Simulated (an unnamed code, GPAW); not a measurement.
**NaHgF3 (model structure): what the settings do to the optical spectrum**

Settings are changed, step by step, from a base run on NaHgF3 (model structure). The cell was made here by substitution or stacking, whether or not such a phase is known. It was built so: All Cd replaced by Hg and K replaced by Na in the Pm-3m structure of KCdF3. The cell is first relaxed with the unnamed code.

Main program and level: GPAW 26.7.0; DFT, PBE, plane-wave PAW (GPAW data sets), scalar-relativistic, RPA, optical limit.

**1. The starting structure**

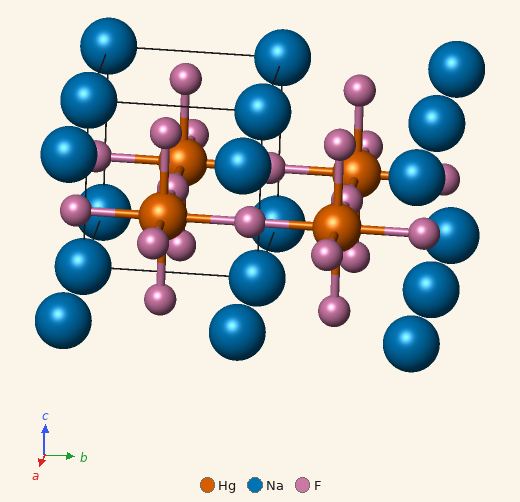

Start, viewed slightly off an axis; mercury orange, sodium blue, fluorine pink. 2×2×1 cells are drawn. Some periodic images of atoms are drawn too.

**2. Relaxation**

Spectra hang on bond lengths, so the cell is first brought to its minimum.

This step: DFT, PBE, plane-wave PAW, default files, scalar-relativistic, relaxation (unnamed code).

Input file input.yaml:

```yaml
crystal:
  lattice:
    - [4.00901928, 0.0, 0.0]
    - [0.0, 4.00901928, 0.0]
    - [0.0, 0.0, 4.00901928]
  atoms:
    - { symbol: Hg, position: [0.5, 0.5, 0.5] }
    - { symbol: Na, position: [0.0, 0.0, 0.0] }
    - { symbol: F, position: [0.5, 0.5, 0.0] }
    - { symbol: F, position: [0.5, 0.0, 0.5] }
    - { symbol: F, position: [0.0, 0.5, 0.5] }
kpoints:
  mp_grid: { grid: [6, 6, 6] }
scf:
  occupations: { method: fermi_dirac, width: 0.05 }
hamiltonian:
  xc: pbe
output:
  forces: true
  stress: true
relax:
  f_tol: 0.02
  max_steps: 50
  cell: {}
```

Run with:

```bash
$ dft run input.yaml --threads 1 --pin off --max-ram 4096MiB --backend cpu --events-out ev --progress --plain --runs-dir out
```

Numbers of over 12 decimals in the logs are rounded to 6 here.

Log:

```text
Engine: dft, x86_64-unknown-linux-gnu
Pseudopotentials: kind: paw
Pseudopotential: Hg, paw, valence charge 20, recommended cutoff 420 eV (normal), Hg.paw
Pseudopotential: Na, paw, valence charge 9, recommended cutoff 420 eV (normal), Na.paw
Pseudopotential: F, paw, valence charge 7, recommended cutoff 420 eV (normal), F.paw
Functional definition: PBE
  parameter kappa = 0.804
[...]
F+E_penalty+E_count = -17725.36028069 eV   max|allowed force component| = 1.934e-29 eV/Å   (the final SCF, on the basis selected at the relaxed cell)
  cell:  # Å, volume = 94.8557 Å³
    - [4.560591, 0, 0]
    - [0, 4.560591, 0]
    - [0, 0, 4.560591]
  atoms:
    - { symbol: Hg, position: [0.5, 0.5, 0.5] }
    - { symbol: Na, position: [0, 0, 0] }
    - { symbol: F, position: [0.5, 0.5, 0] }
    - { symbol: F, position: [0.5, 0, 0.5] }
    - { symbol: F, position: [0, 0.5, 0.5] }
[key lines of the parts left out:]
SCF converged after 7 iterations
Free energy (F): -17725.360281 eV
Fermi energy:    3.443167 eV
P = ⅓ Tr σ = 0.0146 GPa (0.146 kbar)
```

Elapsed: 16 s, on 1 thread of Intel Xeon 6975P-C (Granite Rapids), shared host; peak memory 0.42 GiB.

Step by step:

```csv
step,energy less that of the first step (eV),largest force component (eV/Å),pressure (GPa),volume (Å³)
1,0.0000,0.0000,50.41,64.43
2,-2.0843,0.0000,20.83,74.32
3,-2.7267,0.0000,4.04,83.30
4,-2.7539,0.0000,0.29,85.79
5,-2.7536,0.0000,0.00,85.99
6*,-3.1488,0.0000,6.40,85.99
7,-3.2576,0.0000,2.62,90.50
8,-3.2713,0.0000,0.36,93.93
9,-3.2686,0.0000,0.03,94.49
10*,-3.3098,0.0000,0.22,94.49
11,-3.3091,0.0000,0.01,94.86
12*,-3.3100,0.0000,0.01,94.86
```

Relaxation steps marked * repeat the geometry before them on a plane-wave basis chosen anew for their cell, so energy and pressure can jump there.

The run keeps the 48 symmetry operations that it works with, so distortions that break them were not tested.

```
     cell as run  before  after   change
           a (Å)   4.009  4.561  +13.8 %
           b (Å)   4.009  4.561  +13.8 %
           c (Å)   4.009  4.561  +13.8 %
volume (Å³/atom)   12.89  18.97  +47.2 %
```

Final coordinates:

```cif
data_structure
_symmetry_space_group_name_H-M 'P 1'
_symmetry_Int_Tables_number 1
_cell_length_a 4.5606
_cell_length_b 4.5606
_cell_length_c 4.5606
_cell_angle_alpha 90.000
_cell_angle_beta 90.000
_cell_angle_gamma 90.000
_cell_volume 94.86
loop_
_atom_site_label
_atom_site_type_symbol
_atom_site_fract_x
_atom_site_fract_y
_atom_site_fract_z
_atom_site_occupancy
Hg1 Hg 0.50000 0.50000 0.50000 1
Na2 Na 0.00000 0.00000 0.00000 1
F3 F 0.50000 0.50000 0.00000 1
F4 F 0.50000 0.00000 0.50000 1
F5 F 0.00000 0.50000 0.50000 1
```

The relaxation ends with a pressure of 0.01 GPa.

**3. Ground state**

First the ground state: is it a metal or has it a gap?

This step: DFT, PBE, plane-wave PAW (GPAW data sets), scalar-relativistic, ground state (GPAW 26.7.0).

Input file gs.py:

```python
from ase import Atoms
from ase.dft.bandgap import bandgap
from gpaw import GPAW, PW, FermiDirac

atoms = Atoms(['Hg', 'Na', 'F', 'F', 'F'],
              cell=[[4.560591286900, 0.000000000000, 0.000000000000],
                    [0.000000000000, 4.560591286900, 0.000000000000],
                    [0.000000000000, 0.000000000000, 4.560591286900]],
              scaled_positions=[[0.500000000000, 0.500000000000, 0.500000000000],
                                [1.000000000000, 0.000000000000, 0.000000000000],
                                [0.500000000000, 0.500000000000, 0.000000000000],
                                [0.500000000000, 1.000000000000, 0.500000000000],
                                [0.000000000000, 0.500000000000, 0.500000000000]],
              pbc=[True, True, True])
atoms.calc = GPAW(mode=PW(400), xc='PBE', kpts={'size': (5, 5, 5), 'gamma': True},
                  occupations=FermiDirac(0.05), maxiter=150, txt='gs.txt')
print('energy (eV)', atoms.get_potential_energy())
print('Fermi level (eV)', atoms.calc.get_fermi_level())
print('valence electrons', atoms.calc.get_number_of_electrons())
print('gap (eV)', bandgap(atoms.calc, output=None)[0])
print('direct gap (eV)', bandgap(atoms.calc, direct=True, output=None)[0])
atoms.calc.write('gs.gpw')
```

Run with:

```bash
$ OMP_NUM_THREADS=1 python gs.py
```

Log:

```text
__  _  _
 | _ |_)|_||  |
 |__||  | ||/\| - 26.7.0

Versions:
  Python: 3.12.14
  ASE:    3.29.0
  Numpy:  2.5.5
  Scipy:  1.18.1
  Libxc:  7.0.0

Input parameters:
  mode=PW(ecut=400.0),
  kpts=MonkhorstPack(size=(5, 5, 5), gamma=True),
  maxiter=150,
  occupations=Occupations(name='fermi-dirac', width=0.05, fixmagmom=False),
  xc=XC(name='PBE')

Diagonalizing LCAO Hamiltonian
Converting LCAO to pw mode
[...]
|         29 |        14.821 |     0.000 |
|         30 |        14.821 |     0.000 |

Gap: 0.740 eV
Transition (v -> c):
  (s=0, k=8, n=22, [0.40, 0.40, 0.20]) -> (s=0, k=0, n=23, [0.00, 0.00, 0.00])
Direct/indirect transitions are different
Direct gap: 2.911 eV
Transition at: (s=0, k=0, n=22, [0.00, 0.00, 0.00])

--- standard output ---
energy (eV) -13.095112
Fermi level (eV) 0.419669
valence electrons 46.0
gap (eV) 0.740163
direct gap (eV) 2.910728
[key lines of the parts left out:]
Converged in 9 steps
Free energy:     -13.095140
dipole moment: (-17.995083, -17.995083, -17.995083)  # |e|*Ang
```

Numbers from this step:

| Quantity | Value |
| --- | --- |
| energy | -13.10 eV |
| Fermi energy | 0.4197 eV |
| gap on the k-mesh | 0.7402 eV |
| direct gap on the mesh | 2.911 eV |
| electrons | 46 |

There is a gap, 0.74 eV on this mesh (points off the mesh can give less), so no carriers' term is needed.

**4. Bands for the response**

The response needs many more empty bands than the density does.

This step: DFT, PBE, plane-wave PAW (GPAW data sets), scalar-relativistic, bands at fixed density (GPAW 26.7.0).

Input file nscf.py:

```python
from ase.dft.bandgap import bandgap
from gpaw import GPAW, FermiDirac

calc = GPAW('gs.gpw').fixed_density(kpts={'size': (6, 6, 6), 'gamma': True}, nbands=61, convergence={'bands': 55},
                                    occupations=FermiDirac(0.001), txt='nscf.txt')
print('gap (eV)', bandgap(calc, output=None)[0])
print('direct gap (eV)', bandgap(calc, direct=True, output=None)[0])
print('top band over the Fermi level (eV)', min(calc.get_eigenvalues(kpt=k)[54] for k in range(len(calc.get_ibz_k_points()))) - calc.get_fermi_level())
calc.write('full.gpw', mode='all')
```

Run with:

```bash
$ OMP_NUM_THREADS=1 python nscf.py
```

Log:

```text
Diagonalizing LCAO Hamiltonian
Converting LCAO to pw mode
convergence criteria:
- Maximum integral of absolute [eigenst]ate change: 4e-08 eV^2 / valence electron
maximum number of iterations: 150

SCF iterations
|iter     |      energy | eigst |  dens |
|iter:   1||             | +3.06 |       |
|iter:   2||             | +1.83 |       |
|iter:   3||             | +0.60 |       |
[...]
|iter:  14||             | -7.10 |       |
|iter:  15||             | -7.38 |       |
|iter:  16||             | -7.62c|       |
SCF steps: 16
  __  _  _
 | _ |_)|_||  |
 |__||  | ||/\| - 26.7.0

Versions:
  Python: 3.12.14
  ASE:    3.29.0
  Numpy:  2.5.5
  Scipy:  1.18.1
  Libxc:  7.0.0

Input parameters:
  mode=PW(ecut=400.0),
  convergence={'bands': 55},
  gpts=array([24, 24, 24]),
  kpts=MonkhorstPack(size=(6, 6, 6), gamma=True),
  maxiter=150,
  nbands=61,
  occupations=Occupations(name='fermi-dirac', width=0.001, fixmagmom=False),
  parallel={},
  xc=XC(name='PBE')

--- standard output ---
gap (eV) 0.487589
direct gap (eV) 2.910728
top band over the Fermi level (eV) 24.798843
```

Read-outs, printed or worked out from the files:

```
gap on the k-mesh : 0.4876 eV
```

**5. Dielectric function, RPA**

Transitions between filled and empty bands, summed over the zone, give the optical response, so mesh, band count and broadening shape it.

The induced potential is part of this response.

This step: DFT, PBE, plane-wave PAW (GPAW data sets), scalar-relativistic, RPA, optical limit (GPAW 26.7.0).

Input file df.py:

```python
from gpaw.response.df import DielectricFunction

df = DielectricFunction('full.gpw', frequencies={'type': 'nonlinear', 'domega0': 0.03, 'omega2': 8},
                        ecut=50,
                        eta=0.15,
                        nbands=55,
                        txt='df.txt')
for direction in ['x']:
    df.get_dielectric_function(xc='RPA', direction=direction, filename=f'df_{direction}.csv')
```

Run with:

```bash
$ OMP_NUM_THREADS=1 python df.py
```

Log:

```text
Using integrator: PointIntegrator
NonLinearFrequencyDescriptor(from 0.000 to 91.912 eV, 533 points)
Nonperiodic BCs:  [False False False]
Using integrator: PointIntegrator
NonLinearFrequencyDescriptor(from 0.000 to 91.912 eV, 533 points)
Nonperiodic BCs:  [False False False]

Calculating chi0 body with:
    Ground state adapter containing:
    Number of spins: 1
    Number of kpoints: 216
    Number of irreducible kpoints: 20
    Number of completely occupied states: 23
    Number of partially occupied states: 23

    Linear response parametrization:
    q_c: [0.0, 0.0, 0.0]
[...]
Calculating chi0 optical extensions with:
    Ground state adapter containing:
    Number of spins: 1
    Number of kpoints: 216
    Number of irreducible kpoints: 20
    Number of completely occupied states: 23
    Number of partially occupied states: 23

    Linear response parametrization:
    Number of frequency points: 533
    Planewave cutoff: 50.0
    Number of bands: 55
    Number of planewaves: 81
    Broadening (eta): 0.15
Integrating chi0 head and wings.

Symmetries of q_c:
    Direct symmetries (Uq -> q): 48
    Indirect symmetries (TUq -> q): 0
In total 48 allowed symmetries.

20 groups of equivalent kpoints. 90.740741% reduction.

Integral kind: spectral function wings
```

This step gave:

- electronic dielectric constant ε∞, mean over x, y and z (by symmetry where fewer were run): 2.638

The Im ε, E ∥ x has structure finer than the step of the table below, so its rows give means over 1 eV, whole bins alone (the curve runs from 0 to 24.7 eV). Peaks (eV: height): 4.0: 3.54, 4.7: 2.51, 8.2: 1.11, 11.7: 1.19.

Sum at mesh points, not converged in k; values under the direct gap are tails of Lorentzian lines. The Im ε, E ∥ x by photon energy; means over each step:

```
photon energy (eV)  Im ε, E ∥ x
                 1       0.0215
                 2       0.0746
                 3        0.831
                 4         2.50
                 5         1.72
                 6        0.934
                 7        0.711
                 8        0.977
                 9        0.804
                10        0.972
                11        0.829
                12         1.02
                13         1.02
                14        0.866
                15        0.563
                16        0.653
                17        0.599
                18        0.476
                19        0.502
                20        0.522
                21        0.501
                22        0.409
                23        0.416
                24        0.391
```

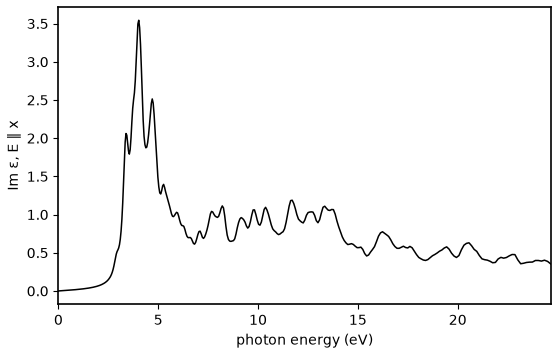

Im ε, E ∥ x, plotted against photon energy.

**6. Scissors of 2 eV**

A scissors shift moves all empty bands up rigidly, as a cheap stand-in for the quasiparticle correction.

df.py, as its differences from that of step 5:

```diff
@@ -6,2 +6,3 @@
                         nbands=55,
+                        eshift=2,
                         txt='df.txt')
```

Run with:

```bash
$ OMP_NUM_THREADS=1 python df.py
```

Log:

```text
Using integrator: PointIntegrator
NonLinearFrequencyDescriptor(from 0.000 to 91.912 eV, 533 points)
Nonperiodic BCs:  [False False False]
Using integrator: PointIntegrator
NonLinearFrequencyDescriptor(from 0.000 to 91.912 eV, 533 points)
Nonperiodic BCs:  [False False False]

Calculating chi0 body with:
    Ground state adapter containing:
    Number of spins: 1
    Number of kpoints: 216
    Number of irreducible kpoints: 20
    Number of completely occupied states: 23
    Number of partially occupied states: 23

    Linear response parametrization:
    q_c: [0.0, 0.0, 0.0]
[...]
Calculating chi0 optical extensions with:
    Ground state adapter containing:
    Number of spins: 1
    Number of kpoints: 216
    Number of irreducible kpoints: 20
    Number of completely occupied states: 23
    Number of partially occupied states: 23

    Linear response parametrization:
    Number of frequency points: 533
    Planewave cutoff: 50.0
    Number of bands: 55
    Number of planewaves: 81
    Broadening (eta): 0.15
Integrating chi0 head and wings.

Symmetries of q_c:
    Direct symmetries (Uq -> q): 48
    Indirect symmetries (TUq -> q): 0
In total 48 allowed symmetries.

20 groups of equivalent kpoints. 90.740741% reduction.

Integral kind: spectral function wings
```

Read-outs, printed or worked out from the files:

```
electronic dielectric constant ε∞, mean over x, y and z (by symmetry where fewer were run) : 2.242
```

The Im ε has structure finer than the step of the table below, so its rows give means over 2 eV, whole bins alone (the curve runs from 0 to 24.7 eV). Peaks (eV: height): base run 4.0: 3.54, 4.7: 2.51, 8.2: 1.11, 11.7: 1.19; scissors of 2 eV 6.0: 3.54, 6.7: 2.52, 10.2: 1.11, 13.7: 1.19.

The runs together. Table of Im ε by photon energy; means over each step:

```csv
photon energy (eV),base run,scissors of 2 eV
2,0.125,0.0156
4,2.12,0.132
6,0.962,2.12
8,0.851,0.965
10,0.923,0.855
12,0.963,0.926
14,0.842,0.966
16,0.615,0.845
18,0.496,0.618
20,0.540,0.499
22,0.427,0.543
```

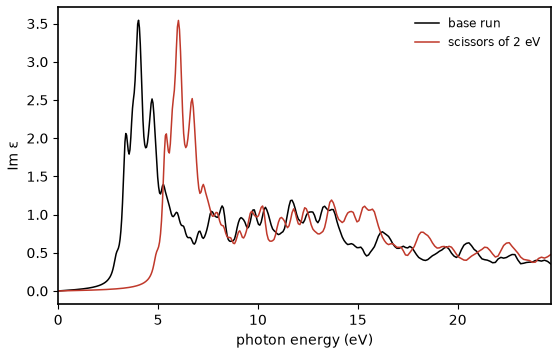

Im ε against photon energy.

ε∞ goes from 2.64 to 2.24.

**7. Tetrahedron sum**

Another way to do the sum over the zone.

df.py, as its differences from that of step 6:

```diff
@@ -6,3 +6,3 @@
                         nbands=55,
-                        eshift=2,
+                        integrationmode='tetrahedron integration',
                         txt='df.txt')
```

Run with:

```bash
$ OMP_NUM_THREADS=1 python df.py
```

Log:

```text
Using integrator: TetrahedronIntegrator
NonLinearFrequencyDescriptor(from 0.000 to 91.912 eV, 533 points)
Nonperiodic BCs:  [False False False]
Using integrator: TetrahedronIntegrator
NonLinearFrequencyDescriptor(from 0.000 to 91.912 eV, 533 points)
Nonperiodic BCs:  [False False False]

Calculating chi0 body with:
    Ground state adapter containing:
    Number of spins: 1
    Number of kpoints: 216
    Number of irreducible kpoints: 20
    Number of completely occupied states: 23
    Number of partially occupied states: 23

    Linear response parametrization:
[...]
20 groups of equivalent kpoints. 90.740741% reduction.

Calculating chi0 optical extensions with:
    Ground state adapter containing:
    Number of spins: 1
    Number of kpoints: 216
    Number of irreducible kpoints: 20
    Number of completely occupied states: 23
    Number of partially occupied states: 23

    Linear response parametrization:
    Number of frequency points: 533
    Planewave cutoff: 50.0
    Number of bands: 55
    Number of planewaves: 81
    Broadening (eta): 0.15
Integrating chi0 head and wings.

Symmetries of q_c:
    Direct symmetries (Uq -> q): 48
    Indirect symmetries (TUq -> q): 0
In total 48 allowed symmetries.

20 groups of equivalent kpoints. 90.740741% reduction.
```

Numbers from this step:

| Item | Value |
| --- | --- |
| electronic dielectric constant ε∞, mean over x, y and z (by symmetry where fewer were run) | 2.628 |

The tetrahedron sum gives smoother curves; where it departs from the point sum, at least one of the two isn't converged on this mesh.

(Continued in part 2 of 2.)

[Machine, clock and banner lines and Python warnings are left out of the logs.]

[Logs are printed without paths, hosts, clocks, repeated set-up lines and the standing remarks that a program may print on its own settings, such as how far it seeks lower states.]

[Hosts, paths, dates, database ids (printed as entryN), source tags and the programs' standing remarks are cut or masked in the printed files.]
